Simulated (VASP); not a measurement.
# Mg: structure and properties in VASP, part 2 of 5

Wanted: the relaxed cell of Mg and its properties. The start is a computed cell from the Materials Project.

VASP 6.6.1; vdW-DF-cx; plane waves and PAW (Mg).

Still holding for the runs below: The k-mesh is coarse for a metal.

So far. Step 2 (Full relaxation (vdW-DF-cx)): It ends with forces that vanish by symmetry and a pressure of 0.02 GPa.

### Step 3. Second relaxation

A relaxation keeps the plane waves of the cell it began with, so it is repeated from the new cell, on a basis made for it.

The input, INCAR:

```
SYSTEM = Mg
PREC = Accurate
ENCUT = 400
EDIFF = 1E-06
NELM = 100
ISMEAR = -1
SIGMA = 0.05
LREAL = .FALSE.
ALGO = Normal
GGA = CX
AGGAC = 0
LUSE_VDW = .TRUE.
LASPH = .TRUE.
NBANDS = 10
LORBIT = 11
LWAVE = .FALSE.
LCHARG = .FALSE.
KPAR = 2
IBRION = 2
NSW = 60
ISIF = 3
EDIFFG = -0.01
```

The input, POSCAR:

```
Mg
1.0
    3.1443678807      0.0000000000      0.0000000000
   -1.5721839403      2.7231024635      0.0000000000
    0.0000000000      0.0000000000     10.7554238038
Mg
4
Direct
    0.6666666667      0.3333333333      0.7500000000
    0.0000000000      0.0000000000      0.5000000000
    0.3333333333      0.6666666667      0.2500000000
    0.0000000000      0.0000000000      0.0000000000
```

The input, KPOINTS:

```
Automatic mesh
0
Gamma
7 7 2
0 0 0
```

Potentials, in the order of the species: Mg (PBE family, release 64).

Launch:

```bash
mpirun -np 2 vasp_std
```

What it wrote:

```text
[banner, memory and clock lines left out]
running    2 mpi-ranks, on    1 nodes
 distrk:  each k-point on    1 cores,    2 groups
 distr:  one band on    1 cores,    1 groups

 POSCAR found type information on POSCAR Mg
 POSCAR found :  1 types and       4 ions
 [... a notice as in an earlier step ...]

 [... a notice as in an earlier step ...]

 LDA part: xc-table for (Slater+PW92), standard interpolation
 POSCAR, INCAR and KPOINTS ok, starting setup
 FFT: planning ... GRIDC
 FFT: planning ... GRID_SOFT
 FFT: planning ... GRID
 WAVECAR not read
 entering main loop
       N       E                     dE             d eps       ncg     rms          rms(c)
DAV:   1     0.690087043353E+01    0.69009E+01   -0.21667E+03   320   0.451E+02
DAV:   2    -0.471784014251E+00   -0.73727E+01   -0.71346E+01   438   0.484E+01
DAV:   3    -0.686202986777E+00   -0.21442E+00   -0.21215E+00   440   0.641E+00
DAV:   4    -0.687687052811E+00   -0.14841E-02   -0.14837E-02   398   0.540E-01
DAV:   5    -0.687698385420E+00   -0.11333E-04   -0.11332E-04   406   0.548E-02    0.132E+00
DAV:   6    -0.707139799723E+00   -0.19441E-01   -0.43697E-03   378   0.508E-01    0.861E-01
DAV:   7    -0.720685357899E+00   -0.13546E-01   -0.16127E-02   346   0.103E+00    0.484E-02
DAV:   8    -0.720683207273E+00    0.21506E-05   -0.86210E-05   396   0.601E-02    0.918E-03
DAV:   9    -0.720685825295E+00   -0.26180E-05   -0.35376E-06   378   0.138E-02    0.189E-03
DAV:  10    -0.720685989676E+00   -0.16438E-06   -0.47054E-07   224   0.326E-03
   1 F= -.72068599E+00 E0= -.71402197E+00  d E =-.720686E+00
 curvature:   0.00 expect dE= 0.000E+00 dE for cont linesearch  0.000E+00
 trial: gam= 0.00000 g(F)=  0.117E-49 g(S)=  0.755E-05 ort = 0.000E+00 (trialstep = 0.100E+01)
 search vector abs. value=  0.755E-05
 reached required accuracy - stopping structural energy minimisation
```

The job ended after 61 s (2 MPI ranks of Intel Xeon Platinum 8488C (Sapphire Rapids), shared host; peak memory 0.81 GiB).

Parts of OUTCAR (step 3):

```text
  LATTYP: Found a hexagonal cell.
 ALAT       =     3.1443678807
 C/A-ratio  =     3.4205360861

 Found     16 irreducible k-points:

   ENCUT  =  400.0 eV  29.40 Ry    5.42 a.u.   5.13  5.13 17.54*2*pi/ulx,y,z

   NELECT =       8.0000    total number of electrons

 E-fermi :   2.6196

 k-point     1 :       0.0000    0.0000    0.0000
  band No.  band energies     occupation
      1      -4.2660      2.00000
      2      -2.9734      2.00000
      3      -2.9694      2.00000
      4       0.6989      2.00000
      5       0.9503      2.00000
      6       6.8959      0.00000
      7       6.8997      0.00000
      8      14.0363      0.00000
      9      14.1575      0.00000
     10      14.1737      0.00000

 k-point     2 :       0.1429   -0.0000    0.0000
  band No.  band energies     occupation
      1      -3.8521      2.00000
      2      -2.5650      2.00000
      3      -2.5610      2.00000
      4       1.0804      2.00000
      5       1.3521      2.00000
      6       7.2197      0.00000
      7       7.2383      0.00000
      8      10.0172      0.00000
      9      11.0034      0.00000
     10      11.0884      0.00000

Total vdW correction in eV:      3.5507587

  Total        0.0171620      0.0171620      0.0060822      0.0000000     -0.0000000      0.0000000
  in kB        0.2985755      0.2985755      0.1058144      0.0000000     -0.0000000      0.0000000
  external PRESSURE =       0.2343218 kB  Pullay stress =       0.0000000 kB

  energy-cutoff  :      400.00
  volume of cell :       92.09
      direct lattice vectors                 reciprocal lattice vectors
     3.144367881  0.000000000  0.000000000     0.318028945  0.183614097  0.000000000
    -1.572183940  2.723102464  0.000000000     0.000000000  0.367228194  0.000000000
     0.000000000  0.000000000 10.755423804     0.000000000  0.000000000  0.092976346

 POSITION                                       TOTAL-FORCE (eV/Angst)
 -----------------------------------------------------------------------------------
      1.57218      0.90770      8.06657        -0.000000     -0.000000      0.000000
      0.00000      0.00000      5.37771         0.000000      0.000000      0.000000
     -0.00000      1.81540      2.68886         0.000000      0.000000      0.000000
      0.00000      0.00000      0.00000         0.000000      0.000000      0.000000
 -----------------------------------------------------------------------------------
    total drift:                                0.000000     -0.000000      0.000000

  FREE ENERGIE OF THE ION-ELECTRON SYSTEM (eV)
  ---------------------------------------------------
  free  energy   TOTEN  =        -0.7206859897 eV

  energy  without entropy=       -0.7073579474  energy(sigma->0) =       -0.71402197

Total vdW correction in eV:      3.5507541

[... 6 parts as in an earlier step ...]

[... 7 further parts left out ...]
```

CONTCAR:

```
Mg
   1.00000000000000
     3.1443678807000000    0.0000000000000000    0.0000000000000000
    -1.5721839403000000    2.7231024635000001    0.0000000000000000
     0.0000000000000000    0.0000000000000000   10.7554238037999994
  Mg
     4
Direct
     0.6666666667000030    0.3333333332999970    0.7500000000000000
     0.0000000000000000    0.0000000000000000    0.5000000000000000
     0.3333333332999970    0.6666666667000030    0.2500000000000000
     0.0000000000000000    0.0000000000000000    0.0000000000000000
```

Little changed from the start: no atom moved by 0.005 Å and no cell edge by 0.1 %.

This step gave:

| Property | Result |
| --- | --- |
| pressure | 0.02343 GPa |
| SCF cycles over all ionic steps | 10 |

It ends with forces that vanish by symmetry and a pressure of 0.02 GPa. The volume moved by under 0.01 %: the run met its threshold at the first step.

### Step 4. Single point with fields (vdW-DF-cx)

A single point on the relaxed cell gives a clean self-consistent state, with density, ELF and potential written out.

Changes to INCAR since step 3:

```diff
@@ -16,7 +16,5 @@
 LWAVE = .FALSE.
-LCHARG = .FALSE.
-KPAR = 2
-IBRION = 2
-NSW = 60
-ISIF = 3
-EDIFFG = -0.01
+LCHARG = .TRUE.
+ISIF = 2
+LELF = .TRUE.
+LVHAR = .TRUE.
```

POSCAR is that of step 3.

KPOINTS is that of step 3.

Launch:

```bash
mpirun -np 2 vasp_std
```

What it wrote:

```text
[banner, memory and clock lines left out]
running    2 mpi-ranks, on    1 nodes
 distrk:  each k-point on    2 cores,    1 groups
 distr:  one band on    1 cores,    2 groups

 POSCAR found type information on POSCAR Mg
 POSCAR found :  1 types and       4 ions
 [... a notice as in an earlier step ...]

 [... a notice as in an earlier step ...]

 LDA part: xc-table for (Slater+PW92), standard interpolation
 POSCAR, INCAR and KPOINTS ok, starting setup
 FFT: planning ... GRIDC
 FFT: planning ... GRID_SOFT
 FFT: planning ... GRID
 WAVECAR not read
 entering main loop
       N       E                     dE             d eps       ncg     rms          rms(c)
[... 1 cycle as in an earlier step ...]
DAV:   2    -0.471784014275E+00   -0.73727E+01   -0.71346E+01   438   0.484E+01
DAV:   3    -0.686202986812E+00   -0.21442E+00   -0.21215E+00   440   0.641E+00
DAV:   4    -0.687687052782E+00   -0.14841E-02   -0.14837E-02   398   0.540E-01
DAV:   5    -0.687698385412E+00   -0.11333E-04   -0.11332E-04   406   0.548E-02    0.132E+00
DAV:   6    -0.707139799659E+00   -0.19441E-01   -0.43697E-03   378   0.508E-01    0.861E-01
DAV:   7    -0.720685358000E+00   -0.13546E-01   -0.16127E-02   346   0.103E+00    0.484E-02
DAV:   8    -0.720683207495E+00    0.21505E-05   -0.86210E-05   396   0.601E-02    0.918E-03
DAV:   9    -0.720685825341E+00   -0.26178E-05   -0.35376E-06   378   0.138E-02    0.189E-03
DAV:  10    -0.720685989653E+00   -0.16431E-06   -0.47054E-07   224   0.326E-03
   1 F= -.72068599E+00 E0= -.71402197E+00  d E =-.133280E-01
```

The job ended after 37 s (2 MPI ranks; peak memory 0.59 GiB).

Parts of OUTCAR (step 4):

```text
 Found     16 irreducible k-points:

   NELECT =       8.0000    total number of electrons

 E-fermi :   2.6196

Total vdW correction in eV:      3.5507587

  Total        0.0171620      0.0171620      0.0060822      0.0000000      0.0000000      0.0000000
  in kB        0.2985755      0.2985755      0.1058144      0.0000000      0.0000000      0.0000000
  external PRESSURE =       0.2343218 kB  Pullay stress =       0.0000000 kB

 POSITION                                       TOTAL-FORCE (eV/Angst)
 -----------------------------------------------------------------------------------
      1.57218      0.90770      8.06657        -0.000000      0.000000      0.000000
      0.00000      0.00000      5.37771        -0.000000      0.000000     -0.000000
     -0.00000      1.81540      2.68886         0.000000      0.000000      0.000000
      0.00000      0.00000      0.00000        -0.000000      0.000000     -0.000000
 -----------------------------------------------------------------------------------
    total drift:                                0.000000     -0.000000      0.000000

Total vdW correction in eV:      3.5507541

[... 19 parts as in an earlier step ...]
```

This step gave:

```yaml
scf_cycles: 10
```

Valence electrons inside each PAW sphere by angular momentum. Sphere charges, by row:

```
atom  s (e)  p (e)  d (e)  tot (e)
 Mg1  0.211  0.122  0.011    0.344
 Mg2  0.208  0.123  0.011    0.343
 Mg3  0.211  0.122  0.011    0.344
 Mg4  0.208  0.123  0.011    0.343
```

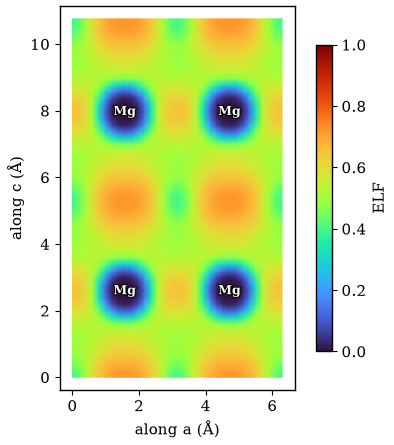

ELF in the ac plane at fractional y = 0.000, with atoms of Mg within 0.2 Å of it. It is the smooth field of the valence electrons, not physical close to the nuclei. The map starts off the cell's origin, so that atoms lie inside it.

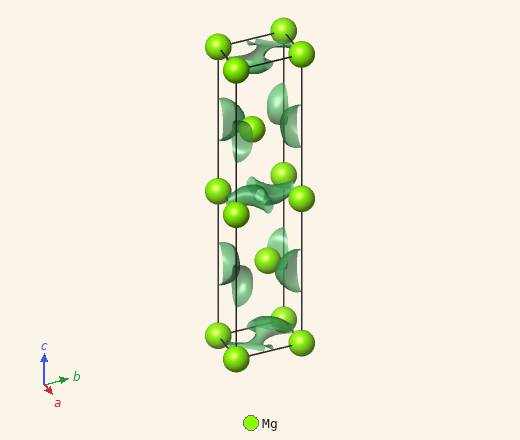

Surface of ELF = 0.64.

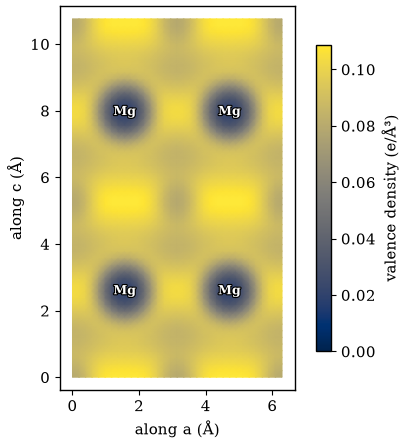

Valence density in the ac plane at fractional y = 0.000, with atoms of Mg within 0.2 Å of it. It is the smooth field of the valence electrons, not physical close to the nuclei. The map starts off the cell's origin, so that atoms lie inside it.

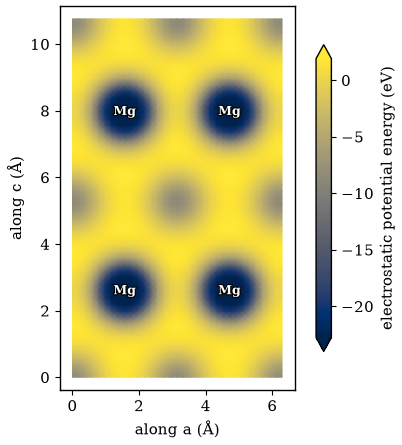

Electrostatic potential energy in the ac plane at fractional y = 0.000, with atoms of Mg within 0.2 Å of it. With pseudopotentials it is smooth inside the atoms' cores, unlike the true potential. The map starts off the cell's origin, so that atoms lie inside it.

In this run the pressure is 0.02 GPa, small enough to go on.

### Step 5. Bands along the symmetry lines (vdW-DF-cx)

Levels along the symmetry lines show where the bands peak and cross; KPOINTS_OPT computes them in the converged potential.

Changes to INCAR since step 4:

```diff
@@ -13,8 +13,6 @@
 LASPH = .TRUE.
-NBANDS = 10
+NBANDS = 18
 LORBIT = 11
 LWAVE = .FALSE.
-LCHARG = .TRUE.
-ISIF = 2
-LELF = .TRUE.
-LVHAR = .TRUE.
+LCHARG = .FALSE.
+KPAR = 2
```

POSCAR is that of step 4.

KPOINTS is that of step 4.

The input, KPOINTS_OPT:

```
Line mode
16
Line-mode
Reciprocal
  0.00000000   0.00000000   0.00000000 GAMMA
  0.50000000   0.00000000   0.00000000 M

  0.50000000   0.00000000   0.00000000 M
  0.33333333   0.33333333   0.00000000 K

  0.33333333   0.33333333   0.00000000 K
  0.00000000   0.00000000   0.00000000 GAMMA

  0.00000000   0.00000000   0.00000000 GAMMA
  0.00000000   0.00000000   0.50000000 A

  0.00000000   0.00000000   0.50000000 A
  0.50000000   0.00000000   0.50000000 L

  0.50000000   0.00000000   0.50000000 L
  0.33333333   0.33333333   0.50000000 H

  0.33333333   0.33333333   0.50000000 H
  0.00000000   0.00000000   0.50000000 A

  0.50000000   0.00000000   0.50000000 L
  0.50000000   0.00000000   0.00000000 M

  0.33333333   0.33333333   0.00000000 K
  0.33333333   0.33333333   0.50000000 H
```

Launch:

```bash
mpirun -np 2 vasp_std
```

What it wrote:

```text
[... set-up lines as in an earlier step ...]
 entering main loop
       N       E                     dE             d eps       ncg     rms          rms(c)
DAV:   1     0.802433281060E+01    0.80243E+01   -0.22092E+03   584   0.256E+02
DAV:   2    -0.433303081526E+00   -0.84576E+01   -0.81440E+01   764   0.430E+01
DAV:   3    -0.686416949284E+00   -0.25311E+00   -0.24809E+00   728   0.503E+00
DAV:   4    -0.687686363142E+00   -0.12694E-02   -0.12692E-02   722   0.419E-01
DAV:   5    -0.687698342866E+00   -0.11980E-04   -0.11979E-04   714   0.422E-02    0.132E+00
DAV:   6    -0.707138412809E+00   -0.19440E-01   -0.40629E-03   636   0.283E-01    0.861E-01
DAV:   7    -0.720680648773E+00   -0.13542E-01   -0.15089E-02   620   0.572E-01    0.485E-02
DAV:   8    -0.720682722776E+00   -0.20740E-05   -0.13174E-04   712   0.410E-02    0.922E-03
DAV:   9    -0.720685752083E+00   -0.30293E-05   -0.35949E-06   732   0.797E-03    0.219E-03
DAV:  10    -0.720685993372E+00   -0.24129E-06   -0.37555E-07   392   0.203E-03
   1 F= -.72068599E+00 E0= -.71402196E+00  d E =-.133281E-01
 Start KPOINTS_OPT (optional k-point list driver)
k-point batch [1-16\144]
       N       E                     dE             ncg
DAV:   1     0.101836586747E+02   -0.21667E+04      576
DAV:   2    -0.110709862462E+03   -0.12089E+03      754
DAV:   3    -0.113596445820E+03   -0.28866E+01      840
DAV:   4    -0.113610567278E+03   -0.14121E-01      670
DAV:   5    -0.113610714130E+03   -0.14685E-03      748
DAV:   6    -0.113610716345E+03   -0.22151E-05      752
DAV:   7    -0.113610716380E+03   -0.34826E-07      650
[...]
k-point batch [129-144\144]
       N       E                     dE             ncg
DAV:   1     0.447648472452E+03   -0.43305E+04      576
DAV:   2     0.317252005339E+03   -0.13040E+03      706
DAV:   3     0.311365332115E+03   -0.58867E+01      644
DAV:   4     0.311330395216E+03   -0.34937E-01      596
DAV:   5     0.311330054319E+03   -0.34090E-03      670
DAV:   6     0.311330048993E+03   -0.53258E-05      608
DAV:   7     0.311330048909E+03   -0.83585E-07      502
```

Elapsed: 90 s, on 2 MPI ranks; peak memory 0.82 GiB; 3 min of CPU time.

From OUTCAR (step 5):

```text
   k-points           NKPTS =     16   k-points in BZ     NKDIM =     16   number of bands    NBANDS=     18

   NELECT =       8.0000    total number of electrons

 E-fermi :   2.6196

 k-point     1 :       0.0000    0.0000    0.0000
  band No.  band energies     occupation
      1      -4.2660      2.00000
      2      -2.9734      2.00000
      3      -2.9694      2.00000
      4       0.6989      2.00000
      5       0.9503      2.00000
      6       6.8959      0.00000
      7       6.8997      0.00000
      8      14.0360      0.00000
      9      14.1556      0.00000
     10      14.1556      0.00000
    ...

Total vdW correction in eV:      3.5507584

  Total        0.0171551      0.0171551      0.0061052      0.0000000      0.0000000      0.0000000
  in kB        0.2984544      0.2984544      0.1062156      0.0000000      0.0000000      0.0000000
  external PRESSURE =       0.2343748 kB  Pullay stress =       0.0000000 kB

 POSITION                                       TOTAL-FORCE (eV/Angst)
 -----------------------------------------------------------------------------------
      1.57218      0.90770      8.06657         0.000000      0.000000      0.000000
      0.00000      0.00000      5.37771         0.000000      0.000000     -0.000000
     -0.00000      1.81540      2.68886        -0.000000      0.000000     -0.000000
      0.00000      0.00000      0.00000         0.000000      0.000000     -0.000000
 -----------------------------------------------------------------------------------
    total drift:                                0.000000     -0.000000      0.000000

  FREE ENERGIE OF THE ION-ELECTRON SYSTEM (eV)
  ---------------------------------------------------
  free  energy   TOTEN  =        -0.7206859934 eV

  energy  without entropy=       -0.7073579272  energy(sigma->0) =       -0.71402196

Total vdW correction in eV:      3.5507546

[... 11 parts as in an earlier step ...]

[... 5 further parts left out ...]
```

This step gave:

```
bands    : 18
pressure : 0.02344 GPa
```

Electronic bands along the path, in eV, zero at the Fermi level; # counts the bands kept:

```
    point     #1     #2     #3     #4     #5     #6    #7     #8
        Γ  -6.89  -5.59  -5.59  -1.92  -1.67   4.28  4.28  11.42
        M  -1.98  -1.93  -1.02  -0.96  -0.39  -0.33  2.71   2.87
        K  -0.41  -0.41  -0.34   0.33   0.52   0.52  1.20   1.20
        Γ  -6.89  -5.59  -5.59  -1.92  -1.67   4.28  4.28  11.42
        A  -6.56  -6.56  -4.00  -4.00   0.98   0.98  8.05   8.05
        L  -1.73  -1.73  -1.57  -1.57   0.67   0.67  1.14   1.14
        H  -0.23  -0.23  -0.08  -0.08   0.03   0.03  1.96   1.96
        A  -6.56  -6.56  -4.00  -4.00   0.98   0.98  8.05   8.05
jump to L  -1.73  -1.73  -1.57  -1.57   0.67   0.67  1.14   1.14
        M  -1.98  -1.93  -1.02  -0.96  -0.39  -0.33  2.71   2.87
jump to K  -0.41  -0.41  -0.34   0.33   0.52   0.52  1.20   1.20
        H  -0.23  -0.23  -0.08  -0.08   0.03   0.03  1.96   1.96
```

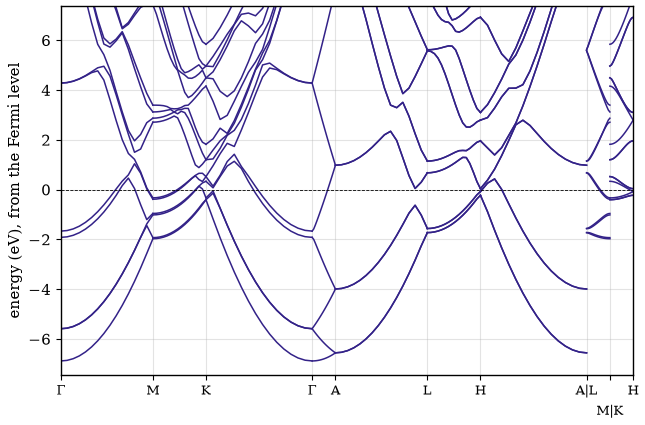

Electronic bands along the path.

There is no gap at this level.

Of the bands kept, 4 cross the Fermi level on this path.

(Continued in part 3 of 5.)

[Lines on the potential files, build, host, timing and source positions are cut from VASP's logs without a mark.]

[Logs are printed without paths, hosts, clocks, repeated set-up lines and the standing remarks that a program may print on its own settings, such as how far it seeks lower states.]

[Hosts, paths, dates, database ids (printed as entryN), source tags and the programs' standing remarks are cut or masked in the printed files.]

[A measured line is paired with the nearest computed mode of its activity, which favours agreement.]

[In band tables of VASP the shares of atoms and orbitals are scaled to a sum of 1 inside the atoms' spheres.]
